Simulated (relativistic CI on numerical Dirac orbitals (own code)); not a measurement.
**Relativistic CI calculation, with input and output: Er⁺**

System: Er⁺.
Method: non-relativistic limit (c times 1000) of the Dirac-Coulomb CI, KLI orbitals optimised for each configuration, valence Slater integrals scaled by 0.85, P86 correlation energy added to each configuration (relativistic CI on numerical Dirac orbitals, in-house).

## Input
```
atom Er  Z=68  charge=1  electrons=67
nucleus A=166  rms_radius_fm=5.2516
hamiltonian dirac-coulomb  breit=off  qed=off  c_scale=1000
orbitals kli  potential=per-configuration
slater_scale 0.85
correlation p86
mixing on
configurations
  [Xe] 4f12 6s
  [Xe] 4f11 6s2
  [Xe] 4f11 5d 6s
  [Xe] 4f12 6p
  [Xe] 4f12 5d
  [Xe] 4f11 6s 6p
  [Xe] 4f12 6d
  [Xe] 4f12 7s
  [Xe] 4f11 6p2
  [Xe] 4f13
  [Xe] 4f12 8s
  [Xe] 4f11 6s 7p
  [Xe] 4f12 7d
  [Xe] 4f12 8d
end
```

Hardware: 1 CPU thread, shared host.

Launched within a batch (the task file carries these settings):
```bash
python <driver script> task.json out
```

The program writes its results to a structured record and prints no log; tables and figures of this report are taken from that record.

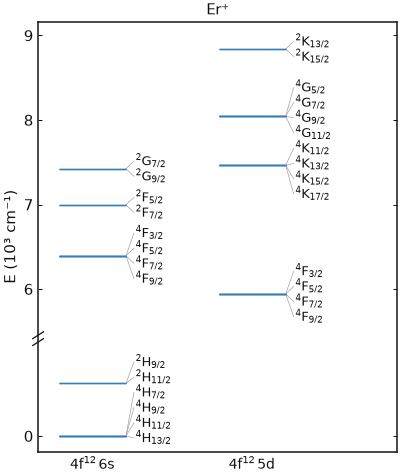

Figure 1. Level diagram of Er⁺ (erbium, Z = 68). The lowest level is 4f¹² 6s ⁴H₁₃/₂. The first excited level, 4f¹² 6s ⁴H₁₁/₂, lies at 0.00554 cm⁻¹. The ground term spreads over 0.0141 cm⁻¹ in the order J = 13/2, 11/2, 9/2, 7/2, an inverted multiplet. All levels drawn have even parity, so no electric dipole line joins them. The levels are close to LS coupling (mean leading weight 99 % in LS and 58 % in jj).

| Configuration | Level | E (cm⁻¹) | LS purity (%) |
| --- | --- | --- | --- |
| 4f¹² 6s | ⁴H₁₃/₂ | 0 | 100 |
| 4f¹² 6s | ⁴H₁₁/₂ | 0.00554 | 100 |
| 4f¹² 6s | ⁴H₉/₂ | 0.0102 | 100 |
| 4f¹² 6s | ⁴H₇/₂ | 0.0141 | 100 |
| 4f¹² 6s | ²H₁₁/₂ | 624 | 100 |
| 4f¹² 6s | ²H₉/₂ | 624 | 100 |
| 4f¹² 5d | ⁴F₉/₂ | 5,942 | 98 |
| 4f¹² 5d | ⁴F₇/₂ | 5,942 | 98 |
| 4f¹² 5d | ⁴F₅/₂ | 5,942 | 98 |
| 4f¹² 5d | ⁴F₃/₂ | 5,942 | 98 |
| 4f¹² 6s | ⁴F₉/₂ | 6,393 | 98 |
| 4f¹² 6s | ⁴F₇/₂ | 6,393 | 98 |
| 4f¹² 6s | ⁴F₅/₂ | 6,393 | 98 |
| 4f¹² 6s | ⁴F₃/₂ | 6,393 | 98 |
| 4f¹² 6s | ²F₇/₂ | 6,996 | 99 |
| 4f¹² 6s | ²F₅/₂ | 6,996 | 99 |
| 4f¹² 6s | ²G₉/₂ | 7,424 | 100 |
| 4f¹² 6s | ²G₇/₂ | 7,424 | 100 |

## Results in brief

- outcome: converged
- lowest level: 4f¹² 6s ⁴H₁₃/₂
- first excited level: 4f¹² 6s ⁴H₁₁/₂, 0 cm⁻¹
- levels computed: 2912
- SCF iterations: 154
- wall time: 2.2 s

## Remarks

Relativity is left out, which matters for an atom this heavy. Limits: near-neutral ion: configurations can be misplaced by up to about 10000 cm⁻¹, over 20000 where the f count changes; the fine structure of a weakly bound d or f electron outside closed shells is too small or inverted; only a limited list of configurations is included, so lower levels can be missing.
